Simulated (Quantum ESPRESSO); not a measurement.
# KFeF3: parallel and opposed starts, part 2 of 2

Aim: find out which collinear order of KFeF3 costs least.

Quantum ESPRESSO 7.5; LDA with U = 4.5 eV on Fe d (ortho-atomic projectors); plane waves with GBRV 1.5 LDA potentials, no spin-orbit coupling.

So far, largest spin moment in the atom's sphere (μB): step 2 (run 1 (ferro +)) 3.48.

**3. Run 2 (antiferro q=(1/2,1/2,1/2) +−)**

This order needs a doubled cell of 10 atoms. The wavevector q is in fractions of the reciprocal vectors of the crystal's primitive cell, as the cells of these inputs are built from it; moments change sign between cells as cos(2π q·R).

Contents of pw.in:

```
&CONTROL
  calculation = 'scf'
  prefix = 'pwscf'
  outdir = './tmp'
  pseudo_dir = './pseudo'
  disk_io = 'nowf'
/
&SYSTEM
  ibrav = 0
  celldm(1) = 8
  nat = 10
  ntyp = 4
  ecutwfc = 40
  ecutrho = 280
  nbnd = 60
  occupations = 'smearing'
  smearing = 'fd'
  degauss = 0.00367493
  nspin = 2
  starting_magnetization(1) = 0
  starting_magnetization(2) = 0.25
  starting_magnetization(3) = -0.25
  starting_magnetization(4) = 0
/
&ELECTRONS
  conv_thr = 2d-08
  electron_maxstep = 150
  mixing_beta = 0.3
/
ATOMIC_SPECIES
K      39.0983 k_lda_v1.4.uspp.F.UPF
Fe1    55.8450 fe_lda_v1.5.uspp.F.UPF
Fe2    55.8450 fe_lda_v1.5.uspp.F.UPF
F      18.9984 f_lda_v1.4.uspp.F.UPF
CELL_PARAMETERS alat
   1.9463234220583    0.0000000000000    0.0000000000000
   0.9731617110292    0.9731617110292    0.0000000000000
   0.9731617110292    0.0000000000000    0.9731617110292
ATOMIC_POSITIONS crystal
K       0.7500000000    0.5000000000    0.5000000000
K       0.2500000000    0.5000000000    0.5000000000
Fe1     0.0000000000    0.0000000000    0.0000000000
Fe2     0.5000000000    0.0000000000    0.0000000000
F       0.2500000000    0.0000000000    0.0000000000
F       0.7500000000    0.0000000000    0.0000000000
F       0.7500000000    0.5000000000    0.0000000000
F       0.2500000000    0.5000000000    0.0000000000
F       0.7500000000    0.0000000000    0.5000000000
F       0.2500000000    0.0000000000    0.5000000000
K_POINTS automatic
3 6 6 0 0 0
HUBBARD {ortho-atomic}
U Fe1-3d 4.5000
U Fe2-3d 4.5000
```

The run is started by

```sh
$ OMP_NUM_THREADS=1 mpirun -n 4 pw.x -nk 4 -in pw.in > pw.out
```

What it wrote:

```text
[banner, memory and clock lines left out]
Program PWSCF v.7.5 starts

     Message from routine setup:
     using ibrav=0 with symmetry is DISCOURAGED, use correct ibrav instead

     bravais-lattice index     =            0
     lattice parameter (alat)  =       8.0000  a.u.
     unit-cell volume          =     943.7457 (a.u.)^3
     number of atoms/cell      =           10
     number of atomic types    =            4
     number of electrons       =        92.00
     number of Kohn-Sham states=           60
     kinetic-energy cutoff     =      40.0000  Ry
     charge density cutoff     =     280.0000  Ry
     scf convergence threshold =      2.0E-08
     mixing beta               =       0.3000
     number of iterations used =            8  plain     mixing
     Exchange-correlation=  SLA  PZ   NOGX NOGC
                           (   1   1   0   0   0   0   0)
     Hubbard projectors: ortho-atomic
     Hubbard parameters of DFT+U (Dudarev formulation) in eV:
     U(Fe1-3d) =  4.5000
     U(Fe2-3d) =  4.5000

     Internal variables: lda_plus_u =T, lda_plus_u_kind = 0

     Internal variables: orbital_resolved =F, hub_pot_fix =F, apply_U = F

     celldm(1)=   8.000000  celldm(2)=   0.000000  celldm(3)=   0.000000
     celldm(4)=   0.000000  celldm(5)=   0.000000  celldm(6)=   0.000000

     crystal axes: (cart. coord. in units of alat)
               a(1) = (   1.946323   0.000000   0.000000 )
               a(2) = (   0.973162   0.973162   0.000000 )
               a(3) = (   0.973162   0.000000   0.973162 )

     reciprocal axes: (cart. coord. in units 2 pi/alat)
               b(1) = (  0.513789 -0.513789 -0.513789 )
               b(2) = (  0.000000  1.027578  0.000000 )
               b(3) = (  0.000000  0.000000  1.027578 )

     PseudoPot. # 1 for K  read from file:
     k_lda_v1.4.uspp.F.UPF
     Pseudo is Ultrasoft + core correction, Zval =  9.0

     PseudoPot. # 2 for Fe read from file:
     fe_lda_v1.5.uspp.F.UPF
     Pseudo is Ultrasoft + core correction, Zval = 16.0

     PseudoPot. # 3 for Fe read from file:
     fe_lda_v1.5.uspp.F.UPF
     Pseudo is Ultrasoft + core correction, Zval = 16.0

     PseudoPot. # 4 for F  read from file:
     f_lda_v1.4.uspp.F.UPF
     Pseudo is Ultrasoft, Zval =  7.0

     atomic species   valence    mass     pseudopotential
     K                 9.00    39.09830     K ( 1.00)
     Fe1              16.00    55.84500     Fe( 1.00)
     Fe2              16.00    55.84500     Fe( 1.00)
     F                 7.00    18.99840     F ( 1.00)

     Starting magnetic structure
     atomic species   magnetization
     K               0.000
     Fe1             0.250
     Fe2            -0.250
     F               0.000

     48 Sym. Ops., with inversion, found

   Cartesian axes

     site n.     atom                  positions (alat units)
         1        K      tau(   1) = (   2.4329043   0.4865809   0.4865809  )
         2        K      tau(   2) = (   1.4597426   0.4865809   0.4865809  )
         3        Fe1    tau(   3) = (   0.0000000   0.0000000   0.0000000  )
         4        Fe2    tau(   4) = (   0.9731617   0.0000000   0.0000000  )
         5        F      tau(   5) = (   0.4865809   0.0000000   0.0000000  )
         6        F      tau(   6) = (   1.4597426   0.0000000   0.0000000  )
         7        F      tau(   7) = (   1.9463234   0.4865809   0.0000000  )
         8        F      tau(   8) = (   0.9731617   0.4865809   0.0000000  )
         9        F      tau(   9) = (   1.9463234   0.0000000   0.4865809  )
        10        F      tau(  10) = (   0.9731617   0.0000000   0.4865809  )

     number of k points=    10  Fermi-Dirac smearing, width (Ry)=  0.0037
                       cart. coord. in units 2pi/alat
        k(    1) = (   0.0000000   0.0000000   0.0000000), wk =   0.0092593
        k(    2) = (   0.0000000   0.0000000   0.1712631), wk =   0.0555556
        k(    3) = (   0.0000000   0.0000000   0.3425261), wk =   0.0555556
        k(    4) = (   0.0000000   0.0000000  -0.5137892), wk =   0.0277778
        k(    5) = (   0.0000000   0.1712631   0.1712631), wk =   0.1111111
        [... 5 further k-points ...]

     Dense  grid:    74825 G-vectors     FFT dimensions: (  90,  60,  60)

     Smooth grid:    32311 G-vectors     FFT dimensions: (  64,  45,  45)

     Check: negative core charge=   -0.000021
     Generating pointlists ...
     new r_m :   0.2839 (alat units)  2.2708 (a.u.) for type    1
     new r_m :   0.2007 (alat units)  1.6057 (a.u.) for type    2
     new r_m :   0.2007 (alat units)  1.6057 (a.u.) for type    3
     new r_m :   0.2007 (alat units)  1.6057 (a.u.) for type    4

     Initial potential from superposition of free atoms

     starting charge      88.9944, renormalised to      92.0000

     STARTING HUBBARD OCCUPATIONS:

     =================== HUBBARD OCCUPATIONS ===================
     ------------------------ ATOM    3 ------------------------
     Tr[ns(  3)] (up, down, total) =   5.00000  0.00000  5.00000
     Atomic magnetic moment for atom   3 =   5.00000
     [... lines left out ...]
     ------------------------ ATOM    4 ------------------------
     Tr[ns(  4)] (up, down, total) =   0.00000  5.00000  5.00000
     Atomic magnetic moment for atom   4 =  -5.00000
     [... lines left out ...]
     Number of occupied Hubbard levels =   10.0000

     Atomic wfc used for Hubbard projectors are orthogonalized

     Starting wfcs are   66 randomized atomic wfcs

     Self-consistent Calculation

     iteration #  1     ecut=    40.00 Ry     beta= 0.30
     Davidson diagonalization with overlap
     ethr =  1.00E-02,  avg # of iterations =  6.7

     =================== HUBBARD OCCUPATIONS ===================
     ------------------------ ATOM    3 ------------------------
     Tr[ns(  3)] (up, down, total) =   4.95560  0.98871  5.94430
     Atomic magnetic moment for atom   3 =   3.96689
     [... lines left out ...]
     ------------------------ ATOM    4 ------------------------
     Tr[ns(  4)] (up, down, total) =   0.98030  4.95554  5.93584
     Atomic magnetic moment for atom   4 =  -3.97524
     [... lines left out ...]
     Number of occupied Hubbard levels =   11.8801

     Threshold (ethr) on eigenvalues was too large:
     Diagonalizing with lowered threshold

     Davidson diagonalization with overlap
     ethr =  3.65E-04,  avg # of iterations =  3.8

     total energy              =    -906.22173589 Ry
     estimated scf accuracy    <       0.36550676 Ry

     total magnetization       =     0.00 Bohr mag/cell
     absolute magnetization    =     8.03 Bohr mag/cell

     iteration #  2     ecut=    40.00 Ry     beta= 0.30
     Davidson diagonalization with overlap
     ethr =  3.97E-04,  avg # of iterations =  3.5

     total energy              =    -906.27237891 Ry
     estimated scf accuracy    <       0.12380537 Ry

     total magnetization       =    -0.19 Bohr mag/cell
     absolute magnetization    =     7.57 Bohr mag/cell

     [... further iterations left out ...]

     iteration # 17     ecut=    40.00 Ry     beta= 0.30
     Davidson diagonalization with overlap
     ethr =  5.95E-10,  avg # of iterations =  1.1

     total energy              =    -906.27714566 Ry
     estimated scf accuracy    <       0.00000005 Ry

     total magnetization       =     0.00 Bohr mag/cell
     absolute magnetization    =     7.64 Bohr mag/cell

     iteration # 18     ecut=    40.00 Ry     beta= 0.30
     Davidson diagonalization with overlap
     ethr =  5.76E-11,  avg # of iterations =  2.1

     Magnetic moment per site  (integrated on atomic sphere of radius R)
     atom   1 (R=0.284)  charge=  7.6678  magn= -0.0000
     atom   2 (R=0.284)  charge=  7.6678  magn= -0.0000
     atom   3 (R=0.201)  charge= 13.3283  magn=  3.4491
     atom   4 (R=0.201)  charge= 13.3284  magn= -3.4490
     atom   5 (R=0.201)  charge=  6.5956  magn=  0.0000
     atom   6 (R=0.201)  charge=  6.5956  magn=  0.0000
     atom   7 (R=0.201)  charge=  6.5956  magn=  0.0000
     atom   8 (R=0.201)  charge=  6.5956  magn=  0.0000
     atom   9 (R=0.201)  charge=  6.5956  magn=  0.0000
     atom  10 (R=0.201)  charge=  6.5956  magn=  0.0000

     End of self-consistent calculation

     =================== HUBBARD OCCUPATIONS ===================
     ------------------------ ATOM    3 ------------------------
     Tr[ns(  3)] (up, down, total) =   4.96077  1.19214  6.15291
     Atomic magnetic moment for atom   3 =   3.76863
     [... lines left out ...]
     ------------------------ ATOM    4 ------------------------
     Tr[ns(  4)] (up, down, total) =   1.19221  4.96077  6.15298
     Atomic magnetic moment for atom   4 =  -3.76856
     [... lines left out ...]
     Number of occupied Hubbard levels =   12.3059

     [... lines left out ...]
     the Fermi energy is     8.2765 ev

!    total energy              =    -906.27714566 Ry
     estimated scf accuracy    <          2.1E-09 Ry
     smearing contrib. (-TS)   =      -0.01379299 Ry
     internal energy E=F+TS    =    -906.26335267 Ry

     The total energy is F=E-TS. E is the sum of the following terms:
     one-electron contribution =    -574.89917034 Ry
     hartree contribution      =     328.23667598 Ry
     xc contribution           =    -130.64924654 Ry
     ewald contribution        =    -529.23642962 Ry
     Hubbard energy            =       0.28481785 Ry

     total magnetization       =     0.00 Bohr mag/cell
     absolute magnetization    =     7.64 Bohr mag/cell

     convergence has been achieved in  18 iterations
```

Elapsed: 71 s, on 4 MPI ranks of Arm Neoverse V1, shared host; peak memory 0.79 GiB; 4.8 min of CPU time.

Spin moment in the atom's sphere by atom:

```tsv
atom	spin moment in the atom's sphere (μB)
K1	0.00
K2	0.00
Fe3	3.45
Fe4	-3.45
F5	0.00
F6	0.00
F7	0.00
F8	0.00
F9	0.00
F10	0.00
```

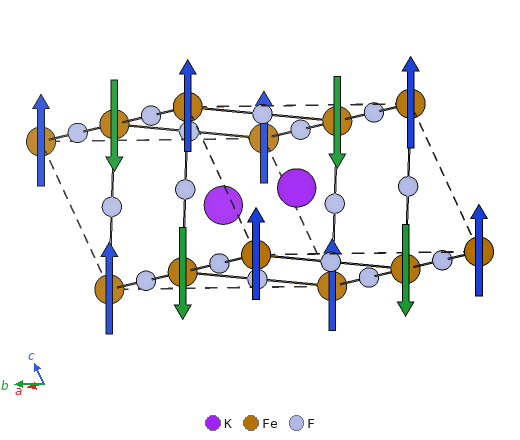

Spin moment in the atom's sphere as arrows, the longest 3.45 μB. Up and down stand for the sign. Arrows give size and sign along the axis of quantisation, drawn up and down the page. The two directions have two colours. Some periodic images of atoms are drawn too.

Numbers from this step:

| Property | Result |
| --- | --- |
| smearing term TS | 0.1877 eV |
| magnetization | 0 μB |
| absolute magnetization | 7.643 μB |
| final state | antiferromagnetic |

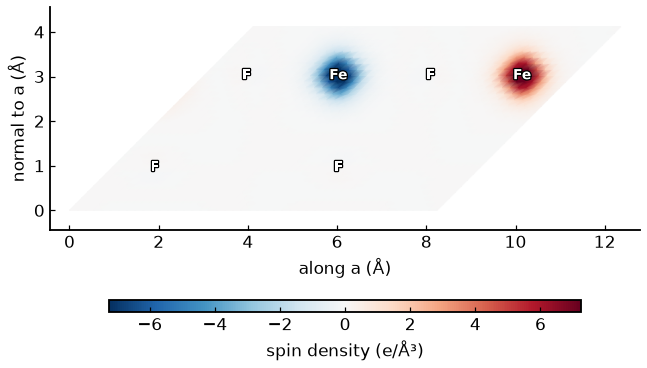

Spin density in the ac plane at fractional y = 0.000, with atoms of Fe and F within 0.2 Å of it. The map starts off the cell's origin, so that atoms lie inside it.

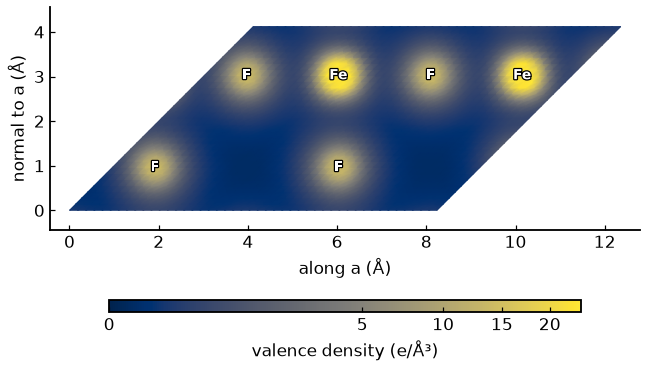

Valence density in the ac plane at fractional y = 0.000, with atoms of Fe and F within 0.2 Å of it. It is the smooth field of the valence electrons, not physical close to the nuclei. The map starts off the cell's origin, so that atoms lie inside it. The colour scale is stretched toward low values.

**4. Start 3: antiferro q=(0,1/2,1/2) +−**

This order needs a doubled cell of 10 atoms.

Contents of pw.in:

```
&CONTROL
  calculation = 'scf'
  prefix = 'pwscf'
  outdir = './tmp'
  pseudo_dir = './pseudo'
  disk_io = 'nowf'
/
&SYSTEM
  ibrav = 0
  celldm(1) = 8
  nat = 10
  ntyp = 4
  ecutwfc = 40
  ecutrho = 280
  nbnd = 60
  occupations = 'smearing'
  smearing = 'fd'
  degauss = 0.00367493
  nspin = 2
  starting_magnetization(1) = 0
  starting_magnetization(2) = 0.25
  starting_magnetization(3) = -0.25
  starting_magnetization(4) = 0
/
&ELECTRONS
  conv_thr = 2d-08
  electron_maxstep = 150
  mixing_beta = 0.3
/
ATOMIC_SPECIES
K      39.0983 k_lda_v1.4.uspp.F.UPF
Fe1    55.8450 fe_lda_v1.5.uspp.F.UPF
Fe2    55.8450 fe_lda_v1.5.uspp.F.UPF
F      18.9984 f_lda_v1.4.uspp.F.UPF
CELL_PARAMETERS alat
   0.9731617110292    0.0000000000000    0.0000000000000
   0.0000000000000    1.9463234220583    0.0000000000000
   0.0000000000000    0.9731617110292    0.9731617110292
ATOMIC_POSITIONS crystal
K       0.5000000000    0.0000000000    0.5000000000
K       0.5000000000    0.5000000000    0.5000000000
Fe1     0.0000000000    0.0000000000    0.0000000000
Fe2     0.0000000000    0.5000000000    0.0000000000
F       0.5000000000    0.0000000000    0.0000000000
F       0.5000000000    0.5000000000    0.0000000000
F       0.0000000000    0.2500000000    0.0000000000
F       0.0000000000    0.7500000000    0.0000000000
F       0.0000000000    0.7500000000    0.5000000000
F       0.0000000000    0.2500000000    0.5000000000
K_POINTS automatic
6 3 6 0 0 0
HUBBARD {ortho-atomic}
U Fe1-3d 4.5000
U Fe2-3d 4.5000
```

What it wrote:

```text
     [... lines left out ...]
Program PWSCF v.7.5 starts
     [... lines left out ...]
     number of atoms/cell      =           10
     [... lines left out ...]
     number of electrons       =        92.00
     number of Kohn-Sham states=           60
     kinetic-energy cutoff     =      40.0000  Ry
     charge density cutoff     =     280.0000  Ry
     scf convergence threshold =      2.0E-08
     [... lines left out ...]
     16 Sym. Ops., with inversion, found
     [... lines left out ...]
     number of k points=    24  Fermi-Dirac smearing, width (Ry)=  0.0037
     [... lines left out ...]
     iteration # 14     ecut=    40.00 Ry     beta= 0.30
     [... lines left out ...]
     Magnetic moment per site  (integrated on atomic sphere of radius R)
     atom   1 (R=0.284)  charge=  7.6675  magn=  0.0000
     atom   2 (R=0.284)  charge=  7.6675  magn= -0.0000
     atom   3 (R=0.201)  charge= 13.3274  magn=  3.4566
     atom   4 (R=0.201)  charge= 13.3272  magn= -3.4567
     atom   5 (R=0.201)  charge=  6.5896  magn=  0.0755
     atom   6 (R=0.201)  charge=  6.5896  magn= -0.0755
     atom   7 (R=0.201)  charge=  6.5980  magn=  0.0000
     atom   8 (R=0.201)  charge=  6.5980  magn=  0.0000
     atom   9 (R=0.201)  charge=  6.5981  magn=  0.0000
     atom  10 (R=0.201)  charge=  6.5981  magn=  0.0000
     [... lines left out ...]
     Tr[ns(  3)] (up, down, total) =   4.96227  1.19255  6.15483
     [... lines left out ...]
     Tr[ns(  4)] (up, down, total) =   1.19240  4.96227  6.15467
     [... lines left out ...]
     the Fermi energy is     7.6627 ev
!    total energy              =    -906.33010178 Ry
     estimated scf accuracy    <       0.00000002 Ry
     smearing contrib. (-TS)   =      -0.00365539 Ry
     [... lines left out ...]
     total magnetization       =    -0.00 Bohr mag/cell
     absolute magnetization    =     7.78 Bohr mag/cell
     convergence has been achieved in  14 iterations
```

Run time: 1.7 min. Hardware: 4 MPI ranks; peak memory 0.88 GiB.

Spin moment in the atom's sphere by atom:

```tsv
atom	spin moment in the atom's sphere (μB)
K1	0.00
K2	0.00
Fe3	3.46
Fe4	-3.46
F5	0.08
F6	-0.08
F7	0.00
F8	0.00
F9	0.00
F10	0.00
```

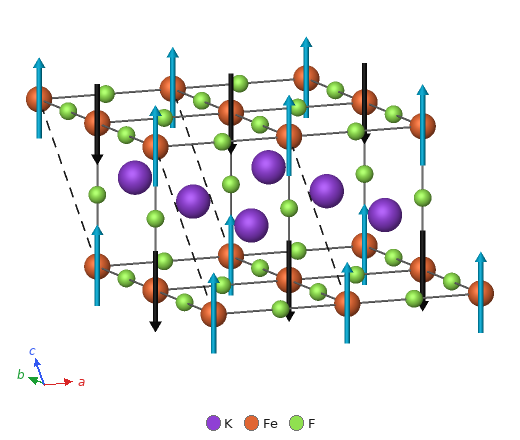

Spin moment in the atom's sphere as arrows, the longest 3.46 μB. Up and down stand for the sign. Arrows give size and sign along the axis of quantisation, drawn up and down the page. The two directions have two colours. 2×1×1 cells are drawn. Some periodic images of atoms are drawn too.

Read from the output:

```
smearing term TS       : 0.04973 eV
magnetization          : 0 μB
absolute magnetization : 7.781 μB
final state            : antiferromagnetic
```

**5. The states side by side**

An order is kept where moments of 0.15 μB or more survive with the typed signs; meshes match where a doubled cell samples the same k points as the first cell.

Orders:

```tsv
start	final state	typed order kept	energy over the lowest (meV a seeded atom)	largest site moment (μB)	net moment (μB a cell of the first run)	mesh matched	CPU time (s)
ferro +	ferromagnetic	yes	252	3.484	4	yes	53.06
antiferro q=(1/2,1/2,1/2) +-	antiferromagnetic	yes	360.3	3.449	0	yes	285.5
antiferro q=(0,1/2,1/2) +-	antiferromagnetic	yes	0	3.457	0	yes	409.5
```

**6. Fillings of the first corrected shells**

```tsv
start	type	spin	occupation numbers
ferro +	Fe	up	0.992 0.992 0.992 0.995 0.995
ferro +	Fe	down	0.070 0.070 0.348 0.348 0.348
antiferro q=(1/2,1/2,1/2) +-	Fe1	up	0.992 0.992 0.992 0.993 0.993
antiferro q=(1/2,1/2,1/2) +-	Fe1	down	0.078 0.078 0.345 0.345 0.345
antiferro q=(1/2,1/2,1/2) +-	Fe2	up	0.078 0.078 0.345 0.345 0.345
antiferro q=(1/2,1/2,1/2) +-	Fe2	down	0.992 0.992 0.992 0.993 0.993
antiferro q=(0,1/2,1/2) +-	Fe1	up	0.991 0.991 0.993 0.993 0.993
antiferro q=(0,1/2,1/2) +-	Fe1	down	0.024 0.070 0.080 0.509 0.509
antiferro q=(0,1/2,1/2) +-	Fe2	up	0.024 0.070 0.080 0.509 0.509
antiferro q=(0,1/2,1/2) +-	Fe2	down	0.991 0.991 0.993 0.993 0.993
```

**7. Results**

```
moments, largest by run                         : 3.48, 3.45, 3.46 μB
spread of the energies of the runs with moments : 360 meV a seeded atom
```

Under a U these runs seem to end in unlike orbital states: the fillings of their corrected shells differ, or their energies lie too far apart for exchange alone. The differences are then no exchange energies, and the ranking says little of the magnetic order. Seeding all runs from one set of occupation matrices is the usual remedy. The smearing term is large for its width, so states at the Fermi level are partly filled: at this level the cell is a metal or has a gap of a few widths at most. Degenerate orbitals of a corrected shell are partly filled. Whether a state of lower symmetry lies under this one was not tested; under a U it often does.

[Logs and program files are shortened in this print: banners, set-up blocks, solver, clock and traceback lines can be left out without a mark of their own.]

[Logs are printed without paths, hosts, clocks, repeated set-up lines and the standing remarks that a program may print on its own settings, such as how far it seeks lower states.]

[Hosts, paths, dates, database ids (printed as entryN), source tags and the programs' standing remarks are cut or masked in the printed files.]

[Where a cell is said to come from a database of computed structures, the database is the Materials Project.]
